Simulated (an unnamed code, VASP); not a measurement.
## SnF2: VASP beside the unnamed code

One calculation is typed for both programs; each brings its own data sets and cutoff. How far apart do they land?

Main program and level: unnamed code; plane waves, with VASP 6.6.1 beside it; single point at LDA.

## 1. Set-up

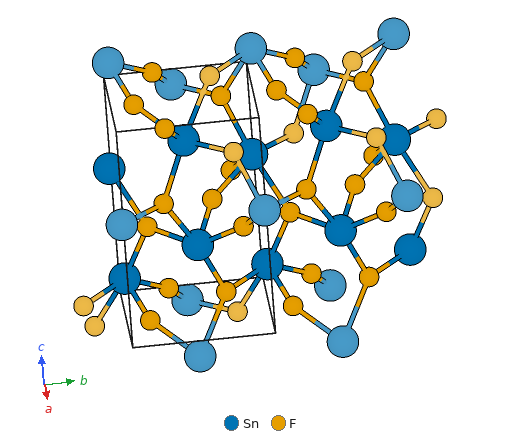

The cell as given, slightly off an axis (tin blue, fluorine orange). 1×2×1 cells are drawn. Some periodic images of atoms are drawn too.

As a file:

```xyz
12
Lattice="4.9889 0.0000 0.0000 0.0000 5.1392 0.0000 0.0000 0.0000 8.4777" Properties=species:S:1:pos:R:3 pbc="T T T"
Sn    3.6219    2.6878    3.1367
Sn    3.8614    2.4514    7.3756
Sn    1.1275    5.0210    5.3410
Sn    1.3670    0.1182    1.1021
F     3.1031    3.6077    0.9749
F     4.3803    1.5315    5.2138
F     0.6086    4.1011    7.5028
F     1.8858    1.0381    3.2639
F     2.2899    3.4073    4.2728
F     0.2045    1.7319    0.0339
F     4.7844    4.3015    4.2049
F     2.6990    0.8377    8.4438
```

## 2. VASP: single point, LDA

A single point gives forces, pressure and levels at one fixed geometry, so differences don't come from the geometry; what else differs is listed under the comparison.

Lines of VASP's logs that name or quote its potential files are left out.

INCAR

```
SYSTEM = SnF2
PREC = Accurate
ENCUT = 520
EDIFF = 1E-07
NELM = 100
ISMEAR = 0
SIGMA = 0.01
LREAL = .FALSE.
ALGO = Normal
GGA = CA
NBANDS = 69
LORBIT = 11
LWAVE = .FALSE.
LCHARG = .FALSE.
KPAR = 4
```

POSCAR

```
SnF2
1.0
    4.9889000000      0.0000000000      0.0000000000
    0.0000000000      5.1392000000      0.0000000000
    0.0000000000      0.0000000000      8.4777000000
Sn F
4 8
Direct
    0.7260000000      0.5230000000      0.3700000000
    0.7740000000      0.4770000000      0.8700000000
    0.2260000000      0.9770000000      0.6300000000
    0.2740000000      0.0230000000      0.1300000000
    0.6220000000      0.7020000000      0.1150000000
    0.8780000000      0.2980000000      0.6150000000
    0.1220000000      0.7980000000      0.8850000000
    0.3780000000      0.2020000000      0.3850000000
    0.4590000000      0.6630000000      0.5040000000
    0.0410000000      0.3370000000      0.0040000000
    0.9590000000      0.8370000000      0.4960000000
    0.5410000000      0.1630000000      0.9960000000
```

KPOINTS

```
Automatic mesh
0
Gamma
4 4 3
0 0 0
```

Potentials, in the order of the species: Sn_d and F (PBE family, release 64).

Run with:

```bash
$ mpirun -np 4 vasp_std
```

Numbers of over 12 decimals in the logs are rounded to 6 here.

The program printed:

```text
[banner, memory and clock lines left out]
running    4 mpi-ranks, on    1 nodes
 distrk:  each k-point on    1 cores,    4 groups
 distr:  one band on    1 cores,    1 groups

 POSCAR found type information on POSCAR SnF
 POSCAR found :  2 types and      12 ions
|                                                                             |
|               ----> ADVICE to this user running VASP <----                  |
|                                                                             |
|     You enforced a specific xc type in the INCAR file but a different       |
|     [... a line on the potential file left out ...]
|     I HOPE YOU KNOW WHAT YOU ARE DOING!                                     |
|                                                                             |

 LDA part: xc-table for (Slater(with rela. corr.)+CA(PZ))
 , standard interpolation
 POSCAR, INCAR and KPOINTS ok, starting setup
 FFT: planning ... GRIDC
 FFT: planning ... GRID_SOFT
 FFT: planning ... GRID
 WAVECAR not read
 entering main loop
       N       E                     dE             d eps       ncg     rms          rms(c)
DAV:   1     0.174979847122E+04    0.17498E+04   -0.52477E+04  2838   0.226E+03
DAV:   2     0.308781732974E+03   -0.14410E+04   -0.13667E+04  2716   0.716E+02
DAV:   3    -0.359059938822E+02   -0.34469E+03   -0.33026E+03  2721   0.275E+02
DAV:   4    -0.664215602691E+02   -0.30516E+02   -0.30043E+02  2872   0.886E+01
DAV:   5    -0.674091072201E+02   -0.98755E+00   -0.98354E+00  2716   0.173E+01    0.138E+01
DAV:   6    -0.619387613022E+02    0.54703E+01   -0.19249E+01  3542   0.280E+01    0.595E+00
DAV:   7    -0.618310455889E+02    0.10772E+00   -0.17292E+00  2624   0.565E+00    0.317E+00
DAV:   8    -0.617138216794E+02    0.11722E+00   -0.26116E-01  3209   0.283E+00    0.767E-01
DAV:   9    -0.617054055326E+02    0.84161E-02   -0.30713E-02  3676   0.143E+00    0.239E-01
DAV:  10    -0.617061427195E+02   -0.73719E-03   -0.74071E-03  2901   0.576E-01    0.114E-01
DAV:  11    -0.617063663098E+02   -0.22359E-03   -0.77345E-04  2834   0.132E-01    0.478E-02
DAV:  12    -0.617063633489E+02    0.29608E-05   -0.20307E-04  3316   0.117E-01    0.297E-02
DAV:  13    -0.617063658070E+02   -0.24581E-05   -0.47826E-05  2791   0.355E-02    0.199E-02
DAV:  14    -0.617063621671E+02    0.36398E-05   -0.28152E-05  3164   0.365E-02    0.385E-03
DAV:  15    -0.617063623458E+02   -0.17862E-06   -0.39511E-06  2839   0.136E-02    0.233E-03
DAV:  16    -0.617063623528E+02   -0.70377E-08   -0.69103E-07  2439   0.557E-03
   1 F= -.61706362E+02 E0= -.61706362E+02  d E =-.386138E-22
```

Parts of OUTCAR (step 2):

```text
ion  position               nearest neighbor table
   1  0.726  0.523  0.370-   9 1.89  11 2.26   8 2.40   5 2.41   6 2.50
   2  0.774  0.477  0.870-  10 1.89  12 2.26   7 2.40   6 2.41   5 2.50
   3  0.226  0.977  0.630-  11 1.89   9 2.26   6 2.40   7 2.41   8 2.50
   4  0.274  0.023  0.130-  12 1.89  10 2.26   5 2.40   8 2.41   7 2.50
   5  0.622  0.702  0.115-   4 2.40   1 2.41   2 2.50
   6  0.878  0.298  0.615-   3 2.40   2 2.41   1 2.50
   7  0.122  0.798  0.885-   2 2.40   3 2.41   4 2.50
   8  0.378  0.202  0.385-   1 2.40   4 2.41   3 2.50
   9  0.459  0.663  0.504-   1 1.89   3 2.26
  10  0.041  0.337  0.004-   2 1.89   4 2.26
  11  0.959  0.837  0.496-   3 1.89   1 2.26
  12  0.541  0.163  0.996-   4 1.89   2 2.26

  LATTYP: Found a simple orthorhombic cell.
 ALAT       =     4.9889000000
 B/A-ratio  =     1.0301268817
 C/A-ratio  =     1.6993124737

 Subroutine GETGRP returns: Found  4 space group operations
 (whereof  1 operations were pure point group operations)

The static configuration has the point symmetry C_1 .
 The point group associated with its full space group is D_2 .

 Found     18 irreducible k-points:

   k-points           NKPTS =     18   k-points in BZ     NKDIM =     18   number of bands    NBANDS=     69

   dimension x,y,z NGX =    40 NGY =   40 NGZ =   64
   dimension x,y,z NGXF=    80 NGYF=   80 NGZF=  128

   ENCUT  =  520.0 eV  38.22 Ry    6.18 a.u.   9.28  9.56 15.76*2*pi/ulx,y,z

   NELECT =     112.0000    total number of electrons

 k-points in reciprocal lattice and weights: Automatic mesh
   0.00000000  0.00000000  0.00000000       0.021
   0.25000000  0.00000000  0.00000000       0.042
   0.50000000  0.00000000  0.00000000       0.021
   0.00000000  0.25000000  0.00000000       0.042
   0.25000000  0.25000000  0.00000000       0.083
   0.50000000  0.25000000  0.00000000       0.042
   0.00000000  0.50000000  0.00000000       0.021
   0.25000000  0.50000000  0.00000000       0.042
   0.50000000  0.50000000  0.00000000       0.021
[...]
0.25000000  0.50000000  0.33333333       0.083
   0.50000000  0.50000000  0.33333333       0.042

 average (electrostatic) potential at core
       1-103.1394       2-103.1394       3-103.1394       4-103.1394       5 -75.7312
       6 -75.7312       7 -75.7312       8 -75.7312       9 -77.0692      10 -77.0692
      11 -77.0692      12 -77.0692

 E-fermi :   2.2883

 k-point     1 :       0.0000    0.0000    0.0000
  band No.  band energies     occupation
    ...
     52      -0.7809      2.00000
     53      -0.6871      2.00000
     54       1.5100      2.00000
     55       1.8311      2.00000
     56       2.2231      2.00000
     57       5.4404      0.00000
     58       5.9141      0.00000
     59       6.7493      0.00000
     60       6.9944      0.00000
     61       7.5198      0.00000
    ...

 k-point     2 :       0.2500    0.0000    0.0000
  band No.  band energies     occupation
    ...
     52      -0.7381      2.00000
     53      -0.2667      2.00000
     54       1.7066      2.00000
     55       1.7979      2.00000
     56       1.9082      2.00000
     57       5.7068      0.00000
     58       5.8217      0.00000
     59       6.0818      0.00000
     60       6.7369      0.00000
     61       7.6570      0.00000
    ...

 k-point     3 :       0.5000    0.0000    0.0000
  band No.  band energies     occupation
    ...
     52      -0.7891      2.00000
     53       0.8326      2.00000
     54       0.8326      2.00000
     55       1.9425      2.00000
     56       1.9425      2.00000
     57       5.5934      0.00000
     58       5.5934      0.00000
     59       6.4555      0.00000
     60       6.4555      0.00000
     61       7.2736      0.00000
    ...

  Total        8.3535171      3.0850582      2.0381361      0.0000000      0.0000000      0.0000000
  in kB       61.5745983     22.7402684     15.0233025      0.0000000      0.0000000      0.0000000
  external PRESSURE =      33.1127231 kB  Pullay stress =       0.0000000 kB

  energy-cutoff  :      520.00
  volume of cell :      217.36
      direct lattice vectors                 reciprocal lattice vectors
     4.988900000  0.000000000  0.000000000     0.200444988  0.000000000  0.000000000
     0.000000000  5.139200000  0.000000000     0.000000000  0.194582814  0.000000000
     0.000000000  0.000000000  8.477700000     0.000000000  0.000000000  0.117956521

 POSITION                                       TOTAL-FORCE (eV/Angst)
 -----------------------------------------------------------------------------------
      3.62194      2.68780      3.13675         2.015893     -2.109883     -1.357385
      3.86141      2.45140      7.37560        -2.015893      2.109883     -1.357385
      1.12749      5.02100      5.34095         2.015893      2.109883      1.357385
      1.36696      0.11820      1.10210        -2.015893     -2.109883      1.357385
      3.10310      3.60772      0.97494        -0.297043      0.020787      0.180176
      4.38025      1.53148      5.21379         0.297043     -0.020787      0.180176
      0.60865      4.10108      7.50276        -0.297043     -0.020787     -0.180176
      1.88580      1.03812      3.26391         0.297043      0.020787     -0.180176
      2.28991      3.40729      4.27276        -1.865258      1.060369      1.457034
      0.20454      1.73191      0.03391         1.865258     -1.060369      1.457034
      4.78436      4.30151      4.20494        -1.865258     -1.060369     -1.457034
      2.69899      0.83769      8.44379         1.865258      1.060369     -1.457034
 -----------------------------------------------------------------------------------
    total drift:                                0.000000      0.000001      0.000000

  FREE ENERGIE OF THE ION-ELECTRON SYSTEM (eV)
  ---------------------------------------------------
  free  energy   TOTEN  =       -61.7063623528 eV

  energy  without entropy=      -61.7063623528  energy(sigma->0) =      -61.70636235

 total charge
# of ion       s       p       d       tot
------------------------------------------
    1        1.382   0.621  10.097  12.100
    2        1.382   0.621  10.097  12.100
    3        1.382   0.621  10.097  12.100
    4        1.382   0.621  10.097  12.100
    5        1.737   4.287   0.000   6.024
    6        1.737   4.287   0.000   6.024
    7        1.737   4.287   0.000   6.024
    8        1.737   4.287   0.000   6.024
    9        1.740   4.363   0.000   6.104
   10        1.740   4.363   0.000   6.104
   11        1.740   4.363   0.000   6.104
   12        1.740   4.363   0.000   6.104
--------------------------------------------------
tot         19.438  37.085  40.388  96.911

[... 3 further parts left out ...]
```

The run ends at a pressure of 3.31 GPa, with forces up to 3.2 eV/Å.

## 3. The unnamed code: single point, LDA

The unnamed code runs on its default PAW (the set named soft_2) files.

The same cell, functional (in two slightly different forms), mesh and smearing now go to the unnamed code, which takes its cutoff from its data sets.

input.yaml

```yaml
crystal:
  lattice:
    - [4.9889, 0.0, 0.0]
    - [0.0, 5.1392, 0.0]
    - [0.0, 0.0, 8.4777]
  atoms:
    - { symbol: Sn, position: [0.726, 0.523, 0.37] }
    - { symbol: Sn, position: [0.774, 0.477, 0.87] }
    - { symbol: Sn, position: [0.226, 0.977, 0.63] }
    - { symbol: Sn, position: [0.274, 0.023, 0.13] }
    - { symbol: F, position: [0.622, 0.702, 0.115] }
    - { symbol: F, position: [0.878, 0.298, 0.615] }
    - { symbol: F, position: [0.122, 0.798, 0.885] }
    - { symbol: F, position: [0.378, 0.202, 0.385] }
    - { symbol: F, position: [0.459, 0.663, 0.504] }
    - { symbol: F, position: [0.041, 0.337, 0.004] }
    - { symbol: F, position: [0.959, 0.837, 0.496] }
    - { symbol: F, position: [0.541, 0.163, 0.996] }
hamiltonian:
  xc: lda
  pseudopotentials: { kind: paw }
kpoints:
  mp_grid: { grid: [4, 4, 3] }
scf:
  occupations: { method: gaussian, width: 0.01 }
  n_extra_bands: 7
output:
  forces: true
  stress: true
  eigenvalues: true
  write_density: true
  write_potential: true
  elf: true
  volumetric_format: npy
```

Run with:

```bash
$ dft run input.yaml --threads 4 --pin off --max-ram 9216MiB --backend cpu --events-out ev --progress --plain --runs-dir out
```

The program printed:

```text
scf.n_extra_bands = 7 over 56 filled bands (N_el = 112.0): the run solves 63 bands
Engine: dft, aarch64-unknown-linux-gnu
Pseudopotentials: kind: paw
Pseudopotential: Sn, paw, valence charge 14, recommended cutoff 420 eV (normal), Sn.paw
Pseudopotential: F, paw, valence charge 7, recommended cutoff 420 eV (normal), F.paw
Functional definition: SPW92
  exchange = slater_x
  correlation = pw_c
Crystal: 12 atoms, lattice volume = 217.359 Å³
Basis set: ecut = 420 eV, 4245 PW (Γ)
Bands: 63, of which v1, the nominal top of the filled ones, is band 56 counted from 1 (55 counted from 0)
Symmetry: 4 space group operations
Space group: P212121 (ITA 19), of the structure as read, at distance tolerance 6.0e-5 Å
k-points: 18 of 48 (time reversal used)
Non-local potential: Sn, projectors of the file, l = 0: 2, l = 1: 2, l = 2: 2, l = 3: 2
Non-local potential: F, projectors of the file, l = 0: 2, l = 1: 2, l = 2: 1
PAW form: soft (Blöchl's): semilocal exchange-correlation on the pseudo side does not see the compensation charge
PAW frozen core: Sn, regenerated for the run's functional, and the local potential with it (the file was generated under x = pbe(κ = 0.804, μ = 0.219515), c = pbe(β = 0.066725))
PAW frozen core: F, regenerated for the run's functional, and the local potential with it (the file was generated under x = pbe(κ = 0.804, μ = 0.219515), c = pbe(β = 0.066725))
PAW one-centre angular grid: Sn, 590 points (default); XC on 64 Gauss nodes
PAW one-centre angular grid: F, 110 points (default); XC on 64 Gauss nodes
Initial density: superposition of atomic densities (neutral atoms: chi_scale 0, normalization atom), corrected by the library's trained network
Initial wavefunctions: pseudopotential atomic-orbital guess
Functional: x = slater, c = lda
SCF iter   1: F=—  HF=-29870.595262 eV  |F-HF|=—  |Δ(HF+E_count)|=         —  Δρ=1.74e-2  dr2=4.77e-1  ethr=1.77e-3  ⟨swp⟩=6.1  Hψ=4711  notcnv=0
preconditioner: auto → Resta (q_TF=auto, 2.443 Å⁻¹)  ε∞=3.5  [insulator: Δε(μ)=2.772 eV  Ē_g=16.851 eV  σ=0.010 eV  W_gap=1.00  n_scr=46 (ndim 8)  ℏωp=26.7 eV  f_vac=0.142  D(μ)=0.00/eV (n_scr^D=0)  ε∞_Penn≈3.5]
SCF iter   2: F=—  HF=-29870.473446 eV  |F-HF|=—  |Δ(HF+E_count)|=   1.22e-1  Δρ=5.94e-3  dr2=3.04e-2  ethr=4.26e-4  ⟨swp⟩=2.0  Hψ=2363  notcnv=0  defer=49
SCF iter   3: F=—  HF=-29870.464907 eV  |F-HF|=—  |Δ(HF+E_count)|=   8.54e-3  Δρ=1.82e-3  dr2=4.19e-3  ethr=2.71e-5  ⟨swp⟩=2.0  Hψ=2098  notcnv=0  defer=49
SCF iter   4: F=—  HF=-29870.463792 eV  |F-HF|=—  |Δ(HF+E_count)|=   1.12e-3  Δρ=7.41e-4  dr2=7.55e-4  ethr=3.74e-6  ⟨swp⟩=3.0  Hψ=2168  notcnv=0  defer=49
SCF iter   5: F=—  HF=-29870.463614 eV  |F-HF|=—  |Δ(HF+E_count)|=   1.78e-4  Δρ=1.56e-4  dr2=4.12e-5  ethr=6.74e-7  ⟨swp⟩=2.1  Hψ=2128  notcnv=0  defer=49
SCF iter   6: F=—  HF=-29870.463649 eV  |F-HF|=—  |Δ(HF+E_count)|=   3.50e-5  Δρ=3.91e-5  dr2=2.83e-6  ethr=3.68e-8  ⟨swp⟩=2.4  Hψ=1515  notcnv=0  defer=49
SCF iter   7: F=—  HF=-29870.463651 eV  |F-HF|=—  |Δ(HF+E_count)|=   1.32e-6  Δρ=8.16e-6  dr2=1.73e-7  ethr=2.53e-9  ⟨swp⟩=2.3  Hψ=1545  notcnv=0  defer=49
SCF iter   8: F=-29870.463651 eV  HF=-29870.463651 eV  |F-HF|=1.27e-9  |Δ(HF+E_count)|=   5.25e-8  Δρ=2.05e-6  dr2=1.08e-8  ethr=8.93e-11  ⟨swp⟩=14.9  Hψ=8368  notcnv=0
SCF 1 converged in 8 iterations: F = -29870.463651 eV  dr2 = 1.08e-8
  greatest PAW one-centre occupation: 0.995 electrons in one spin orbital (limit 2), on the Sn atom at site 0 (counted from 0), in its partial waves of l = 2
SCF converged after 8 iterations
Free energy (F): -29870.463651 eV
Harris-Foulkes:  -29870.463651 eV  (|F-HF|=1.27e-9)
Internal energy: -29870.463651 eV  (E = F + TS)
E sigma→0 (E₀):  -29870.463651 eV
Fermi energy:    5.904454 eV
--- Per-component energies (eV) ---
  E_band       = -898.873481
  E_kinetic    = 2388.400394
  E_local      = -9688.883979  (includes V_loc(G=0)·N_el)
  E_nonlocal   = 493.757055
  E_hartree    = 4522.919131
  E_xc         = -2140.129567
  E_vxc        = -1200.918577  (∫ρ·V_xc dr)
  E_paw        = -17468.117407  (= ΣΔE_a)
  E_vpaw       = -1937.085144  (= ΣTr[D̂ρ^β])
  E_aug_tail   = 0.016166  (compensation charges beyond the density's cutoff)
  E_ewald      = -7981.031050
  E_core_change = 2.605607  (= ΣΔE_core)
  E_smearing   = -0.000000  (= −TS)
  E_closure    = -0.000000  (closes the sum)
  Σ components = -29870.463651   (vs F -29870.463651, Δ=0.00e0)
--- Forces (eV/Å), atoms counted from 1 ---
  atom   1  Sn     1.86510968    -2.01783555    -1.22832390
  atom   2  Sn    -1.86510968     2.01783555    -1.22832390
  atom   3  Sn     1.86510968     2.01783555     1.22832390
  atom   4  Sn    -1.86510968    -2.01783555     1.22832390
  atom   5  F     -0.30188608     0.02025353     0.19823698
  atom   6  F      0.30188608    -0.02025353     0.19823698
  atom   7  F     -0.30188608    -0.02025353    -0.19823698
  atom   8  F      0.30188608     0.02025353    -0.19823698
  atom   9  F     -1.73459230     0.99558440     1.34896134
  atom  10  F      1.73459230    -0.99558440     1.34896134
  atom  11  F     -1.73459230    -0.99558440    -1.34896134
  atom  12  F      1.73459230     0.99558440    -1.34896134
  max |Σ_I F_I| component: 4.44e-16 eV/Å
--- Stress (GPa, compression-positive) ---
        5.794772       0.000000       0.000000
        0.000000       2.249555       0.000000
        0.000000       0.000000       1.158351
  P = ⅓ Tr σ = 3.0676 GPa (30.676 kbar)
--- Band table (eV; the first three rows and the last of 18) ---
  k-point 0: bands = [... 52 lower, 1.6180, 3.7872, 4.1088, 4.4866, 7.7548, 8.2299, 9.0569, 9.2992, ... 3 higher]
  k-point 1: bands = [... 52 lower, 1.8852, 3.0048, 4.3780, 4.4670, 8.0939, 8.5994, 8.8052, 9.4332, ... 3 higher]
  k-point 2: bands = [... 52 lower, 2.1075, 3.8659, 4.0570, 4.0829, 7.9489, 8.1627, 8.4270, 9.0523, ... 3 higher]
  k-point 17: bands = [... 52 lower, 3.6302, 3.6302, 3.8792, 3.8792, 7.5838, 7.5838, 8.1983, 8.1983, ... 3 higher]
```

Wall time 6.9 s (4 threads of Arm Neoverse V2, shared host); peak memory 0.67 GiB.

The run ends at a pressure of 3.07 GPa, with forces up to 3.0 eV/Å.

## 4. Side by side

Known differences besides the PAW data sets themselves: the two LDA forms differ slightly; the cutoff is 420 eV in the unnamed code and 520 eV in VASP; the unnamed code makes its cores anew for this functional, VASP keeps those of its PBE data sets. Total energies have different zeros and are not compared.

The two programs side by side:

```csv
quantity,unnamed code,VASP,difference
pressure (GPa),3.07,3.31,-0.24
gap on the k mesh (eV),2.836,2.786,+0.050
```

Forces on 10 of the 12 atoms, picked by the larger force of the two programs (eV/Å; atoms numbered as in POSCAR):

```csv
atom,"unnamed code x, y, z","VASP x, y, z"
Sn1,"1.865, -2.018, -1.228","2.016, -2.110, -1.357"
Sn2,"-1.865, 2.018, -1.228","-2.016, 2.110, -1.357"
Sn3,"1.865, 2.018, 1.228","2.016, 2.110, 1.357"
Sn4,"-1.865, -2.018, 1.228","-2.016, -2.110, 1.357"
F7,"-0.302, -0.020, -0.198","-0.297, -0.021, -0.180"
F8,"0.302, 0.020, -0.198","0.297, 0.021, -0.180"
F9,"-1.735, 0.996, 1.349","-1.865, 1.060, 1.457"
F10,"1.735, -0.996, 1.349","1.865, -1.060, 1.457"
F11,"-1.735, -0.996, -1.349","-1.865, -1.060, -1.457"
F12,"1.735, 0.996, -1.349","1.865, 1.060, -1.457"
```

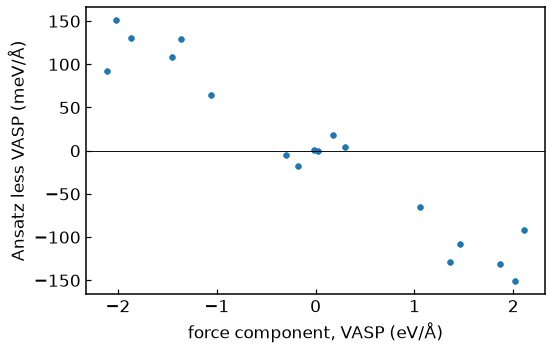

Difference of the force components against their size.

The forces differ by 95 meV/Å r.m.s., which is 6.9 % of the r.m.s. force of 1.38 eV/Å (both taken over all components). The unnamed code's pressure holds a Pulay correction of 0.67 GPa; VASP's holds none.

## 5. Further runs

The difference is large enough to ask for its cause, so further runs change the set-up of one program at a time, as the table lists.

```csv
run,r.m.s. force difference (% of the r.m.s. force)
as above,6.9
"cores kept as stored, as VASP does, whose cores stay as stored",6.6
The unnamed code's larger PAW set (cutoff 1300 eV),6.7
norm-conserving potentials (cutoff 1143 eV),2.2
```

Wall times of the further runs, in the table's order: the unnamed code 4.7 s, the unnamed code 41 s and the unnamed code 22 s, on 4 threads of Arm Neoverse V2, shared host.

## 6. Outcome

```json
{
 "r.m.s. force difference (single point, LDA)": "6.9 % of the r.m.s. force",
 "difference in gap on the k mesh (single point, LDA)": "0.050 eV"
}
```

In words: The r.m.s. force difference is 6.9 % of the r.m.s. force (single point, LDA), beyond the 3 % picked in this series as the mark of a large difference. For single point, LDA: with norm-conserving potentials (cutoff 1143 eV) the r.m.s. force difference shrinks in size, from 6.9 to 2.2 % of the r.m.s. force. 1 further run on this material is not shown. How closely two codes agree says nothing of how well the functional describes the real material.

[Lines on the potential files, build, host, timing and source positions are cut from VASP's logs without a mark.]

[Logs are printed without paths, hosts, clocks, repeated set-up lines and the standing remarks that a program may print on its own settings, such as how far it seeks lower states.]

[Hosts, paths, dates, database ids (printed as entryN), source tags and the programs' standing remarks are cut or masked in the printed files.]
